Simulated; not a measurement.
## Single-point calculation, with input and output: C$_{2}$H$_{6}$AlBr

C$_{2}$H$_{6}$AlBr, computed with RKS wB97M-V/def2-TZVP.

The geometry comes from this level: PBE0-D4/def2-TZVP.

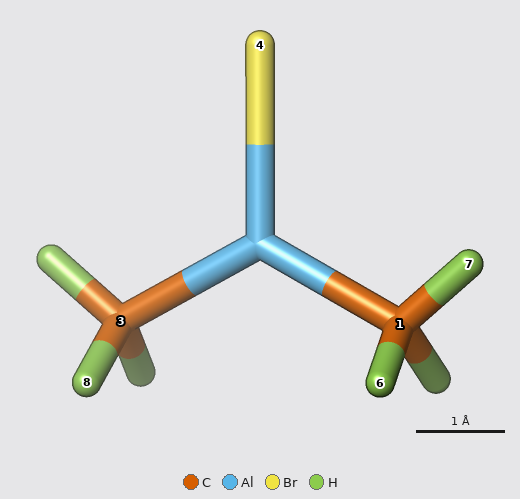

**Figure 1.** The structure (stick view, seen at a tilt; atoms are numbered from 1 in the order of the input). Sticks mark near contacts. Bond lengths as drawn: Al–Br 2.28 Å, Al–C 1.94 Å and C–H 1.09 to 1.10 Å.

**The input**
```yaml
crystal:
  periodic: [false, false, false]
  atoms:
    - {symbol: C, position_ang: [-1.176960, 0.031288, -1.279294]}
    - {symbol: Al, position_ang: [-0.057513, -0.587710, 0.183116]}
    - {symbol: C, position_ang: [1.253787, 0.506492, 1.109502]}
    - {symbol: Br, position_ang: [-0.297072, -2.747766, 0.856732]}
    - {symbol: H, position_ang: [-0.562053, 0.393816, -2.109745]}
    - {symbol: H, position_ang: [-1.797463, 0.875146, -0.959697]}
    - {symbol: H, position_ang: [-1.836917, -0.749733, -1.660870]}
    - {symbol: H, position_ang: [0.784649, 1.403648, 1.526642]}
    - {symbol: H, position_ang: [1.746904, -0.029478, 1.922349]}
    - {symbol: H, position_ang: [2.025638, 0.853198, 0.414167]}
basis:
  gaussian: {orbitals: def2-TZVP}
hamiltonian: {xc: {name: wB97M-V}}
scf: {lower_state_search: light}
```

Hardware: 4 threads of Arm Neoverse V1, 23 GiB of memory available, shared host.

Launched with:
```bash
dft run in.yaml --threads 4 --pin off --events-out ev --progress --plain --max-ram 10444MiB
```

**The program's output**
```
Functional definition: wB97M-V
  name "wB97M-V"
  cite "Mardirossian & Head-Gordon, J. Chem. Phys. 144, 214110 (2016) doi:10.1063/1.4952647"
  cite "Becke, J. Chem. Phys. 107, 8554 (1997) doi:10.1063/1.475007"
  cite "Vydrov & Van Voorhis, J. Chem. Phys. 133, 244103 (2010) doi:10.1063/1.3521275"
  # Of w^i u^j: cxij and so on, Table III.
  parameter omega = 0.3/bohr
  parameter cx = 0.15
  parameter cx01 = 1.007
  parameter cx10 = 0.259
  parameter css00 = 0.443
  parameter css04 = -1.437
  parameter css10 = -4.535
  parameter css20 = -3.390
  parameter css43 = 4.278
  parameter cos00 = 1.000
  parameter cos10 = 1.358
  parameter cos20 = 2.924
  parameter cos21 = -8.812
  parameter cos60 = -1.390
  parameter cos61 = 9.142
  parameter b = 6.0
  parameter c = 0.01
  gx(w, u) = 1 - cx + cx01*u + cx10*w
  gss(w, u) = css00 + css04*u^4 + css10*w + css20*w^2 + css43*w^4*u^3
  gos(w, u) = cos00 + cos10*w + (cos20 + cos21*u)*w^2 + (cos60 + cos61*u)*w^6
  exchange = spin_sum(e_x_unif_sr(omega)*gx(b97_w, b97_u_x)) + cx*exact_x_sr(omega) + exact_x_lr(omega)
  correlation = spin_sum(e_c_pw_mod_same_spin*gss(b97_w, b97_u_same))
      + integral(e_c_pw_mod_opposite_spin*gos(b97_w_opposite, b97_u_opposite)) + vv10(b, c)
1291 factors; their error is unknown
318 factors; integrals over basis functions are off by at most 3.5e-5 eV
mean field evaluation 1: about -78806.5595 eV, gradient 5.3e1 eV
mean field evaluation 2: about -78809.2039 eV, gradient 3.8e1 eV
mean field evaluation 4: about -78812.6345 eV, gradient 8.8e-1 eV
mean field evaluation 8: about -78812.8885 eV, gradient 4.4e-2 eV
mean field -78812.88848589 eV, -2896.3202305618 hartree, gradient 3.1e-5 eV, S^2 0.000000; 0 other end points of the search recorded, 0 dependent functions left out
reference -78812.88853653 eV, -2896.3202324230 hartree; 33, 33 occupied and 150, 150 virtual orbitals, 1291 factors
Total energy: -78812.88853653 eV, -2896.3202324230 hartree
```

**Key numbers**

```tsv
quantity	value
outcome	converged
total energy	−78812.8885 eV
SCF solution under orbital rotations	stable
wall time	7 s (CPU time 26 s)
peak memory	0.51 GiB
```
